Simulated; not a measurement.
**Geometry relaxation of NiSi2**

The run: geometry relaxation of NiSi2 (3 atoms in the cell). Method and program: DFT PBE, scalar-relativistic, plane waves, PAW, PAW set soft_1, no spin polarisation.

The structure derives from an entry of the Crystallography Open Database. Figures and captions count atoms from 1; the log counts them from 0 in places.

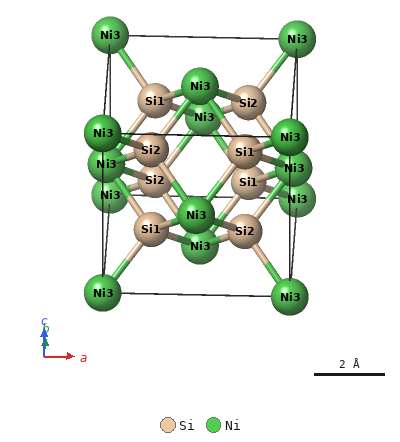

Fig. 1: The input geometry (ball-and-stick view of the cell 4 times as large as that of the calculation, set on its symmetry axes, seen at an oblique angle; atoms are numbered from 1 in the order of the input). An atom can appear more than once, as a periodic image. Near neighbours in the periodic cell (some may lie outside the picture): Si has 4 Ni at 2.34 Å; Ni has 8 Si at 2.34 Å.

**The input**
```yaml
crystal:
  lattice:
    - [0.0, 2.6975, 2.6975]
    - [2.6975, 0.0, 2.6975]
    - [2.6975, 2.6975, 0.0]
  atoms:
    - { symbol: Si, position: [0.25, 0.25, 0.25] }
    - { symbol: Si, position: [0.75, 0.75, 0.75] }
    - { symbol: Ni, position: [0.0, 0.0, 0.0] }
basis:
  ecutwfc: 520.0
kpoints:
  mp_grid: { grid: [14, 14, 14] }
hamiltonian:
  xc: pbe
  pseudopotentials: { kind: paw, paw: { folder: soft_1 } }
scf:
  occupations: { method: gaussian, width: 0.1 }
output:
  forces: true
  stress: true
  eigenvalues: true
relax:
  adjacent_minimum: "off"
  f_tol: 0.005
  max_steps: 80
  cell: { stress_tol: 0.05 }
```

Run as:
```bash
dft run input.yaml --threads 2 --pin off --max-ram 4096MiB --backend cpu --events-out ev --progress --plain --runs-dir out
```

**The program's output**
```
Engine: dft, aarch64-unknown-linux-gnu
Pseudopotentials: kind: paw
Pseudopotential: Si, paw, valence charge 4, recommended cutoff 420 eV (normal), [file]
Pseudopotential: Ni, paw, valence charge 18, recommended cutoff 420 eV (normal), [file]
Functional definition: PBE
  parameter kappa = 0.804
  parameter beta = 0.06672455060314922
  exchange = pbe_x(kappa = kappa, mu = beta*pi^2/3)
  correlation = pbe_c(beta = beta)
Crystal: 3 atoms, lattice volume = 39.257 Å³
Basis set: ecut = 520 eV, 1067 PW (Γ), exchange–correlation on 60×60×60 points (8 copies of the dense FFT grid, shifted against one another)
Bands: 17, of which v1, the nominal top of the filled ones, is band 13 counted from 1 (12 counted from 0)
Symmetry: 48 space group operations
Space group: Fm-3m (ITA 225), of the structure as read, at distance tolerance 3.4e-5 Å
k-points: 104 of 2744
Non-local potential: Si, projectors of the file, l = 0: 2, l = 1: 2, l = 2: 1
Non-local potential: Ni, projectors of the file, l = 0: 3, l = 1: 2, l = 2: 3, l = 3: 1
PAW form: soft (Blöchl's): semilocal exchange-correlation on the pseudo side does not see the compensation charge
PAW one-centre angular grid: Si, 110 points (default); XC on 64 Gauss nodes
PAW one-centre angular grid: Ni, 590 points (default); XC on 64 Gauss nodes
Initial density: superposition of atomic densities (chi_scale 0.1, normalization cell, long waves kept (reshape's long-wave potential 0.00 eV rms))
Initial wavefunctions: pseudopotential atomic-orbital guess
Functional: x = pbe(κ = 0.804, μ = 0.2195149727645171), c = pbe(β = 0.06672455060314922)
SCF iter   1: F=—  HF=-7113.277777 eV  |F-HF|=—  |Δ(HF+E_count)|=         —  Δρ=9.35e-2  dr2=4.22e0  ethr=3.10e-3  ⟨swp⟩=5.5  Hψ=9215  notcnv=0
preconditioner: auto → Kerker (q_TF=auto, 2.547 Å⁻¹)  [metal: Δε(μ)=0.050 eV  Ē_g=8.894 eV  σ=0.100 eV  W_gap=0.27  n_scr=14 (ndim 8)  ℏωp=25.1 eV  f_vac=0.000  D(μ)=0.63/eV (n_scr^D=0)]
SCF iter   2: F=—  HF=-7112.722659 eV  |F-HF|=—  |Δ(HF+E_count)|=   5.55e-1  Δρ=3.83e-2  dr2=1.03e0  ethr=3.10e-3  ⟨swp⟩=2.7  Hψ=3567  notcnv=0  defer=12
SCF iter   3: F=—  HF=-7112.439880 eV  |F-HF|=—  |Δ(HF+E_count)|=   2.83e-1  Δρ=2.30e-2  dr2=2.63e-1  ethr=3.10e-3  ⟨swp⟩=3.0  Hψ=3112  notcnv=0  defer=12
SCF iter   4: F=—  HF=-7112.400733 eV  |F-HF|=—  |Δ(HF+E_count)|=   3.91e-2  Δρ=1.09e-2  dr2=3.33e-2  ethr=1.01e-3  ⟨swp⟩=2.1  Hψ=2935  notcnv=0  defer=11
SCF iter   5: F=—  HF=-7112.402292 eV  |F-HF|=—  |Δ(HF+E_count)|=   1.56e-3  Δρ=6.59e-3  dr2=1.40e-2  ethr=1.28e-4  ⟨swp⟩=2.2  Hψ=2635  notcnv=0  defer=9
SCF iter   6: F=—  HF=-7112.401812 eV  |F-HF|=—  |Δ(HF+E_count)|=   4.80e-4  Δρ=3.24e-3  dr2=3.64e-3  ethr=5.37e-5  ⟨swp⟩=1.0  Hψ=1759  notcnv=0  defer=9
SCF iter   7: F=—  HF=-7112.401573 eV  |F-HF|=—  |Δ(HF+E_count)|=   2.39e-4  Δρ=5.94e-4  dr2=1.33e-4  ethr=1.40e-5  ⟨swp⟩=1.1  Hψ=1796  notcnv=0  defer=9
SCF iter   8: F=—  HF=-7112.401588 eV  |F-HF|=—  |Δ(HF+E_count)|=   1.53e-5  Δρ=4.28e-5  dr2=7.04e-7  ethr=5.10e-7  ⟨swp⟩=2.4  Hψ=2644  notcnv=0  defer=9
SCF iter   9: F=—  HF=-7112.401578 eV  |F-HF|=—  |Δ(HF+E_count)|=   9.99e-6  Δρ=1.27e-5  dr2=5.86e-8  ethr=3.85e-10  ⟨swp⟩=6.9  Hψ=9266  notcnv=0
SCF iter  10: F=-7112.401578 eV  HF=-7112.401578 eV  |F-HF|=1.82e-11  |Δ(HF+E_count)|=  1.89e-10  Δρ=8.78e-7  dr2=2.15e-10  ethr=2.25e-10  ⟨swp⟩=2.4  Hψ=5930  notcnv=0
SCF 1 converged in 10 iterations: F = -7112.401578 eV  dr2 = 2.15e-10
  greatest PAW one-centre occupation: 1.000 electrons in one spin orbital (limit 2), on the Ni atom at site 2 (counted from 0), in its partial waves of l = 1
relax step   1: F+E_penalty+E_count = -7112.40157819 eV  Δ(F+E_penalty+E_count) = +0.000e0 eV  max|allowed force component| = 2.005e-17 eV/Å  Δτ_max = 0.0000 Å  P = +4.391 GPa  Ω = 39.257 Å³  (10 SCF iters, dr2 threshold 1.00e-7 eV, accepted)
Crystal: 3 atoms, lattice volume = 39.853 Å³
Initial density: handed on by an earlier stage of this run
Initial wavefunctions: those handed on with the density
iter 1 solved again at ethr=6.84e-6 eV; its pass at ethr=3.10e-3 eV (dr2=1.78e-3 eV) is discarded
SCF iter   1: F=—  HF=-7112.413544 eV  |F-HF|=—  |Δ(HF+E_count)|=         —  Δρ=2.72e-3  dr2=1.81e-3  ethr=6.84e-6  ⟨swp⟩=1.1  Hψ=10330  notcnv=0
preconditioner: auto → Kerker (q_TF=auto, 2.541 Å⁻¹)  [metal: Δε(μ)=0.045 eV  Ē_g=8.183 eV  σ=0.100 eV  W_gap=0.25  n_scr=14 (ndim 8)  ℏωp=25.0 eV  f_vac=0.002  D(μ)=0.87/eV (n_scr^D=0)]
SCF iter   2: F=—  HF=-7112.413327 eV  |F-HF|=—  |Δ(HF+E_count)|=   2.17e-4  Δρ=7.61e-4  dr2=2.33e-4  ethr=6.84e-6  ⟨swp⟩=1.4  Hψ=1958  notcnv=0
SCF iter   3: F=—  HF=-7112.413283 eV  |F-HF|=—  |Δ(HF+E_count)|=   4.39e-5  Δρ=3.65e-4  dr2=7.68e-5  ethr=8.94e-7  ⟨swp⟩=1.0  Hψ=1769  notcnv=0
SCF iter   4: F=—  HF=-7112.413283 eV  |F-HF|=—  |Δ(HF+E_count)|=   3.47e-7  Δρ=2.59e-4  dr2=2.70e-5  ethr=2.95e-7  ⟨swp⟩=2.6  Hψ=3150  notcnv=0
SCF iter   5: F=—  HF=-7112.413285 eV  |F-HF|=—  |Δ(HF+E_count)|=   1.72e-6  Δρ=6.41e-5  dr2=1.26e-6  ethr=1.04e-7  ⟨swp⟩=2.6  Hψ=2591  notcnv=0
SCF iter   6: F=-7112.413285 eV  HF=-7112.413285 eV  |F-HF|=5.86e-8  |Δ(HF+E_count)|=   5.85e-7  Δρ=1.51e-5  dr2=9.28e-8  ethr=1.15e-9  ⟨swp⟩=5.2  Hψ=8115  notcnv=0
SCF 2 converged in 6 iterations: F = -7112.413285 eV  dr2 = 9.28e-8
relax step   2: F+E_penalty+E_count = -7112.41328526 eV  Δ(F+E_penalty+E_count) = -1.171e-2 eV  max|allowed force component| = 7.247e-17 eV/Å  Δτ_max = 0.0000 Å  P = +1.994 GPa  Ω = 39.853 Å³  energy of the carried Pulay correction = -1.253e-4 eV  (6 SCF iters, dr2 threshold 3.00e-7 eV, accepted)
Crystal: 3 atoms, lattice volume = 40.364 Å³
iter 1 solved again at ethr=4.95e-6 eV; its pass at ethr=3.10e-3 eV (dr2=1.29e-3 eV) is discarded
SCF iter   1: F=—  HF=-7112.416637 eV  |F-HF|=—  |Δ(HF+E_count)|=         —  Δρ=2.15e-3  dr2=1.15e-3  ethr=4.95e-6  ⟨swp⟩=1.9  Hψ=9999  notcnv=0
preconditioner: auto → Kerker (q_TF=auto, 2.535 Å⁻¹)  [metal: Δε(μ)=0.092 eV  Ē_g=8.091 eV  σ=0.100 eV  W_gap=0.45  n_scr=14 (ndim 8)  ℏωp=24.8 eV  f_vac=0.003  D(μ)=0.85/eV (n_scr^D=0)]
SCF iter   2: F=—  HF=-7112.416497 eV  |F-HF|=—  |Δ(HF+E_count)|=   1.40e-4  Δρ=6.43e-4  dr2=1.70e-4  ethr=4.44e-6  ⟨swp⟩=1.3  Hψ=1872  notcnv=0
SCF iter   3: F=—  HF=-7112.416463 eV  |F-HF|=—  |Δ(HF+E_count)|=   3.40e-5  Δρ=2.93e-4  dr2=5.44e-5  ethr=6.53e-7  ⟨swp⟩=1.4  Hψ=2041  notcnv=0
SCF iter   4: F=—  HF=-7112.416464 eV  |F-HF|=—  |Δ(HF+E_count)|=   4.54e-7  Δρ=1.66e-4  dr2=1.32e-5  ethr=2.09e-7  ⟨swp⟩=2.1  Hψ=2898  notcnv=0
SCF iter   5: F=—  HF=-7112.416465 eV  |F-HF|=—  |Δ(HF+E_count)|=   1.87e-6  Δρ=5.93e-5  dr2=1.06e-6  ethr=5.07e-8  ⟨swp⟩=2.5  Hψ=2549  notcnv=0
SCF iter   6: F=-7112.416466 eV  HF=-7112.416466 eV  |F-HF|=3.15e-8  |Δ(HF+E_count)|=   4.18e-7  Δρ=1.14e-5  dr2=5.72e-8  ethr=1.15e-9  ⟨swp⟩=5.3  Hψ=8040  notcnv=0
SCF 3 converged in 6 iterations: F = -7112.416466 eV  dr2 = 5.72e-8
relax step   3: F+E_penalty+E_count = -7112.41646590 eV  Δ(F+E_penalty+E_count) = -3.181e-3 eV  max|allowed force component| = 5.320e-17 eV/Å  Δτ_max = 0.0000 Å  P = +0.089 GPa  Ω = 40.364 Å³  energy of the carried Pulay correction = -2.310e-4 eV  (6 SCF iters, dr2 threshold 3.00e-7 eV, accepted)
Crystal: 3 atoms, lattice volume = 40.388 Å³
iter 1 solved again at ethr=1.04e-8 eV; its pass at ethr=3.10e-3 eV (dr2=2.69e-6 eV) is discarded
SCF iter   1: F=—  HF=-7112.416464 eV  |F-HF|=—  |Δ(HF+E_count)|=         —  Δρ=9.30e-5  dr2=2.33e-6  ethr=1.04e-8  ⟨swp⟩=2.0  Hψ=9768  notcnv=0
preconditioner: auto → Kerker (q_TF=auto, 2.535 Å⁻¹)  [metal: Δε(μ)=0.089 eV  Ē_g=8.085 eV  σ=0.100 eV  W_gap=0.44  n_scr=14 (ndim 8)  ℏωp=24.8 eV  f_vac=0.002  D(μ)=0.87/eV (n_scr^D=0)]
SCF iter   2: F=—  HF=-7112.416468 eV  |F-HF|=—  |Δ(HF+E_count)|=   3.79e-6  Δρ=2.77e-5  dr2=4.31e-7  ethr=8.95e-9  ⟨swp⟩=2.1  Hψ=2131  notcnv=0
SCF iter   3: F=—  HF=-7112.416468 eV  |F-HF|=—  |Δ(HF+E_count)|=   2.12e-8  Δρ=1.60e-5  dr2=1.83e-7  ethr=1.66e-9  ⟨swp⟩=1.0  Hψ=1783  notcnv=0
iter 4 did not close the SCF: its close was put off for the readings that it lacked (scf_convergence_deferred on its scf_iter line)
SCF iter   4: F=-7112.416468 eV  HF=-7112.416468 eV  |F-HF|=5.73e-9  |Δ(HF+E_count)|=   3.73e-8  Δρ=6.12e-6  dr2=1.85e-8  ethr=7.05e-10  ⟨swp⟩=2.4  Hψ=2528  notcnv=0
iter 5 did not close the SCF: its close was put off for the readings that it lacked (scf_convergence_deferred on its scf_iter line)
SCF iter   5: F=-7112.416468 eV  HF=-7112.416468 eV  |F-HF|=2.19e-10  |Δ(HF+E_count)|=   7.27e-9  Δρ=2.84e-6  dr2=2.52e-9  ethr=7.11e-11  ⟨swp⟩=2.0  Hψ=2550  notcnv=0
SCF iter   6: F=-7112.416468 eV  HF=-7112.416468 eV  |F-HF|=2.27e-11  |Δ(HF+E_count)|=   1.03e-9  Δρ=4.07e-7  dr2=7.57e-11  ethr=9.71e-12  ⟨swp⟩=2.8  Hψ=6185  notcnv=0
SCF 4 converged in 6 iterations: F = -7112.416468 eV  dr2 = 7.57e-11
relax step   4: F+E_penalty+E_count = -7112.41646790 eV  Δ(F+E_penalty+E_count) = -2.000e-6 eV  max|allowed force component| = 1.180e-16 eV/Å  Δτ_max = 0.0000 Å  P = +0.002 GPa  Ω = 40.388 Å³  energy of the carried Pulay correction = -2.360e-4 eV  (6 SCF iters, dr2 threshold 1.99e-8 eV, accepted)
Initial wavefunctions: pseudopotential atomic-orbital guess (no wavefunctions were taken with the density)
iter 1 solved again at ethr=6.69e-7 eV; its pass at ethr=3.10e-3 eV (dr2=1.74e-4 eV) is discarded
SCF iter   1: F=—  HF=-7112.416678 eV  |F-HF|=—  |Δ(HF+E_count)|=         —  Δρ=1.26e-4  dr2=3.21e-7  ethr=6.69e-7  ⟨swp⟩=2.9  Hψ=13929  notcnv=0
eigensolver tolerance schedule: the retry pair's looser diagonalisation over-reported the residual by 540.11 of it (diagonalisation noise at 0.13 of the residual, at the tolerance the schedule requests for it); recorded, not acted on — ethr = c·dr2/N_el stays at c = 1.0e-1
SCF iter   2: F=—  HF=-7112.416705 eV  |F-HF|=—  |Δ(HF+E_count)|=   2.72e-5  Δρ=6.94e-5  dr2=2.32e-7  ethr=1.24e-9  ⟨swp⟩=2.2  Hψ=2939  notcnv=0
SCF iter   3: F=—  HF=-7112.416715 eV  |F-HF|=—  |Δ(HF+E_count)|=   1.02e-5  Δρ=1.22e-5  dr2=2.89e-8  ethr=8.91e-10  ⟨swp⟩=1.7  Hψ=2697  notcnv=0
SCF iter   4: F=—  HF=-7112.416715 eV  |F-HF|=—  |Δ(HF+E_count)|=   6.33e-9  Δρ=1.60e-6  dr2=3.39e-10  ethr=1.11e-10  ⟨swp⟩=2.5  Hψ=2677  notcnv=0
SCF iter   5: F=—  HF=-7112.416715 eV  |F-HF|=—  |Δ(HF+E_count)|=  6.88e-10  Δρ=1.27e-6  dr2=3.93e-10  ethr=1.30e-12  ⟨swp⟩=2.0  Hψ=3119  notcnv=0
SCF iter   6: F=-7112.416715 eV  HF=-7112.416715 eV  |F-HF|=3.64e-12  |Δ(HF+E_count)|=   1.40e-9  Δρ=1.05e-7  dr2=3.72e-12  ethr=1.00e-12  ⟨swp⟩=4.9  Hψ=8373  notcnv=0
SCF 5 converged in 6 iterations: F = -7112.416715 eV  dr2 = 3.72e-12
relax step   5: F+E_penalty+E_count = -7112.41671539 eV  Δ(F+E_penalty+E_count) = -2.475e-4 eV  max|allowed force component| = 1.002e-16 eV/Å  Δτ_max = 0.0000 Å  P = +0.005 GPa  Ω = 40.388 Å³  stress off target by 4.77e-3 GPa  SCF on the basis re-selected at this cell (its energy is not comparable with the rows above)  (6 SCF iters)
```

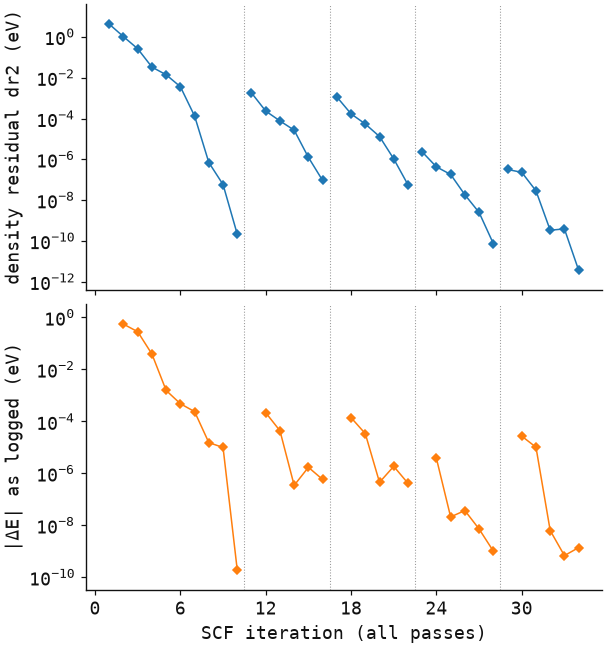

Fig. 2: Convergence of the self-consistent field: density residual dr2 and size of the energy change against the SCF iteration. The dotted lines part the SCF passes of the relaxation: geometry steps, rejected trials and re-solves on a re-selected basis. The 5 passes take 6 to 10 iterations each, 34 in all.

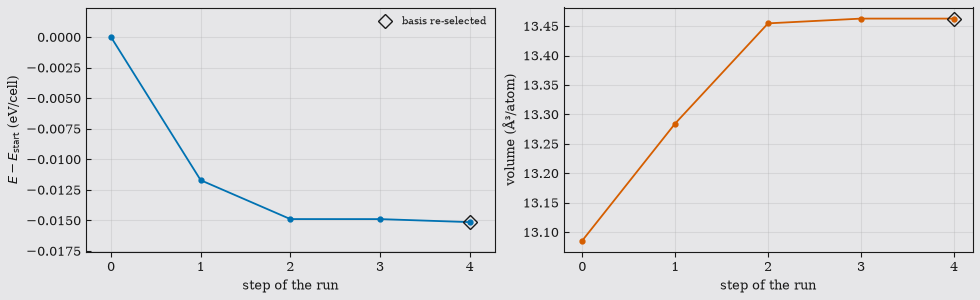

Fig. 3: Progress of the relaxation, step by step (the first geometry is step 0 here and step 1 in the log).

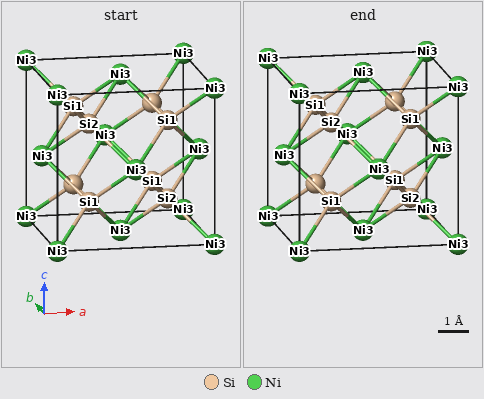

Fig. 4: Before (left) and after (right) the relaxation, at one scale (ball-and-stick view of the cell 4 times as large as that of the calculation, set on its symmetry axes, seen slightly off an axis). No atom moves by more than 0.005 Å relative to the cell. The drawn cell changes as follows: a = b = c 5.395 → 5.446 Å (+1.0 %); the volume changes by +2.9 %. Among the contacts that change: Si1–Ni3 2.336 → 2.358 Å. The space group stays Fm-3m (No. 225). Over 3 geometry steps the energy falls by 14.9 meV per cell of the calculation. All forces vanish by symmetry, so only the cell relaxes. The pressure goes from 4.39 to 0.00 GPa. A last SCF at the same geometry on a re-selected plane-wave basis shifts the energy by −0.2 meV per cell of the calculation. (Atoms are counted from 1 in the order of the input.)

```
basis re-selected at this cell: Δ(F+E_penalty+E_count) = -2.475e-4 eV, ΔP = +0.002 GPa vs the last step (what re-selecting the basis moved, of the pressure what is left beyond the Pulay correction that the steps carried, after the strain that the cell walked since its last selection, with what the two solves' SCF thresholds leave and, on support functions, any second-order correction that the steps lacked; it is no measure of the basis error at this ecutwfc). This SCF's stress stands 4.77e-3 GPa from its target on what of the cell is left free (relax.cell.stress_tol is 5.00e-2 GPa) and its largest allowed force component is 1.00e-16 eV/Å (relax.f_tol is 5.00e-3 eV/Å): within both
SCF converged after 6 iterations
Free energy (F): -7112.416715 eV
Harris-Foulkes:  -7112.416715 eV  (|F-HF|=3.64e-12)
Internal energy: -7112.412384 eV  (E = F + TS)
E sigma→0 (E₀):  -7112.414550 eV
Entropy (-TS):   -0.004331 eV (-1.444 meV/atom)
Fermi energy:    12.849778 eV
--- Per-component energies (eV) ---
  E_band       = -353.212182
  E_kinetic    = 427.411168
  E_local      = -4234.475362  (includes V_loc(G=0)·N_el)
  E_nonlocal   = -77.609292
  E_hartree    = 2187.473647
  E_xc         = -229.177834
  E_vxc        = -245.865028  (∫ρ·V_xc dr)
  E_paw        = -2676.907168  (= ΣΔE_a)
  E_vpaw       = -597.621573  (= ΣTr[D̂ρ^β])
  E_aug_tail   = 0.000447  (compensation charges beyond the density's cutoff)
  E_ewald      = -2509.127990
  E_smearing   = -0.004331  (= −TS)
  E_closure    = -0.000000  (closes the sum)
  Σ components = -7112.416715   (vs F -7112.416715, Δ=0.00e0)
--- Forces (eV/Å), atoms counted from 1 ---
  atom   1  Si     0.00000000     0.00000000     0.00000000
  atom   2  Si    -0.00000000    -0.00000000    -0.00000000
  atom   3  Ni     0.00000000    -0.00000000     0.00000000
  max |Σ_I F_I| component: 2.78e-17 eV/Å
--- Stress (GPa, compression-positive) ---
        0.004775      -0.000000      -0.000000
       -0.000000       0.004775      -0.000000
       -0.000000      -0.000000       0.004775
  P = ⅓ Tr σ = 0.0048 GPa (0.048 kbar)
--- Band table (eV; the first three rows and the last of 104) ---
  k-point 0: bands = ["-91.6959", "-52.0946", "-52.0946", "-52.0946", "-0.8418", "7.7575", "7.7575", "7.7575", "9.4448", "9.4448", "12.3409", "14.5130", "14.5130", "14.5130", "15.1076", "15.1076", "15.1076"]
  k-point 1: bands = ["-91.6959", "-52.0946", "-52.0946", "-52.0946", "-0.7674", "7.5946", "7.7815", "7.7815", "9.4303", "9.4303", "12.2982", "13.6563", "14.1177", "14.1177", "15.5041", "15.5041", "16.0845"]
  k-point 2: bands = ["-91.6959", "-52.0948", "-52.0946", "-52.0946", "-0.5449", "7.1364", "7.8492", "7.8492", "9.3960", "9.3960", "11.7303", "13.3390", "13.5561", "13.5561", "15.7741", "15.7741", "16.7896"]
  k-point 103: bands = ["-91.6959", "-52.0953", "-52.0952", "-52.0950", "3.7605", "4.2601", "5.7154", "6.4408", "9.1376", "9.2686", "9.3520", "9.7673", "10.4637", "14.3271", "15.7277", "16.8895", "18.7191"]
--- Relaxed structure (4 steps of the walk, 4 accepted, 1 SCFs on fresh bases) ---
  F+E_penalty+E_count = -7112.41671539 eV   max|allowed force component| = 1.002e-16 eV/Å   (the final SCF, on the basis selected at the relaxed cell)
  cell:  # Å, volume = 40.3881 Å³
    - [1.0031513689763192e-34, 2.7231673630754156, 2.7231673630754156]
    - [2.7231673630754156, 3.8215290246716966e-35, 2.7231673630754156]
    - [2.7231673630754156, 2.7231673630754156, 3.805605987068894e-34]
  atoms:
    - { symbol: Si, position: [0.25, 0.25, 0.25] }
    - { symbol: Si, position: [0.7500000000000001, 0.7500000000000001, 0.7500000000000001] }
    - { symbol: Ni, position: [-1.3634814506912013e-35, 2.0576174619521763e-35, -2.0576174619521747e-35] }
```

**Trajectory as extended XYZ (Å, eV, eV/Å), 5 frames, from step=1 to step=5**
```
3
Lattice="0.0000 2.6975 2.6975 2.6975 0.0000 2.6975 2.6975 2.6975 0.0000" Properties=species:S:1:pos:R:3:forces:R:3 step=1 energy=-7112.40158 pressure_GPa=4.39
Si    1.3487    1.3487    1.3487    0.0000   0.0000   0.0000
Si    4.0462    4.0462    4.0462    0.0000   0.0000   0.0000
Ni    0.0000    0.0000    0.0000    0.0000   0.0000   0.0000
3
Lattice="0.0000 2.7111 2.7111 2.7111 0.0000 2.7111 2.7111 2.7111 0.0000" Properties=species:S:1:pos:R:3:forces:R:3 step=2 energy=-7112.41328 pressure_GPa=1.99
Si    1.3556    1.3556    1.3556    0.0000   0.0000   0.0000
Si    4.0666    4.0666    4.0666    0.0000   0.0000   0.0000
Ni    0.0000    0.0000    0.0000    0.0000   0.0000   0.0000
3
Lattice="0.0000 2.7226 2.7226 2.7226 0.0000 2.7226 2.7226 2.7226 0.0000" Properties=species:S:1:pos:R:3:forces:R:3 step=3 energy=-7112.41647 pressure_GPa=0.09
Si    1.3613    1.3613    1.3613    0.0000   0.0000   0.0000
Si    4.0839    4.0839    4.0839    0.0000   0.0000   0.0000
Ni    0.0000    0.0000    0.0000    0.0000   0.0000   0.0000
3
Lattice="0.0000 2.7232 2.7232 2.7232 0.0000 2.7232 2.7232 2.7232 0.0000" Properties=species:S:1:pos:R:3:forces:R:3 step=4 energy=-7112.41647 pressure_GPa=0.00
Si    1.3616    1.3616    1.3616    0.0000   0.0000   0.0000
Si    4.0848    4.0848    4.0848    0.0000   0.0000   0.0000
Ni    0.0000    0.0000    0.0000    0.0000   0.0000   0.0000
3
Lattice="0.0000 2.7232 2.7232 2.7232 0.0000 2.7232 2.7232 2.7232 0.0000" Properties=species:S:1:pos:R:3:forces:R:3 step=5 energy=-7112.41672 pressure_GPa=0.00
Si    1.3616    1.3616    1.3616    0.0000   0.0000   0.0000
Si    4.0848    4.0848    4.0848    0.0000   0.0000   0.0000
Ni    0.0000    0.0000    0.0000    0.0000   0.0000   0.0000
```

**Results in brief**

- outcome: converged
- space group (tolerance 0.01 Å): Fm-3m (225)
- electrons treated: 26
- free energy: −7112.4167 eV
- Fermi energy: 12.850 eV
- gap on the k-point mesh: none (metallic)
- pressure: 0.00 GPa
- final volume: 40.39 Å³
- largest force (length of the vector) at the end: under 0.001 eV/Å
- final cell: a = 3.851 Å, b = 3.851 Å, c = 3.851 Å, α = 60.00°, β = 60.00°, γ = 60.00°
- hardware: 2 threads of Arm Neoverse N1, 98 GiB of memory available, shared host
- wall time: 25 s (CPU time 49 s)
- peak memory: 0.39 GiB

**Notes**

The run has no spin polarisation, so a magnetic state may lie lower.
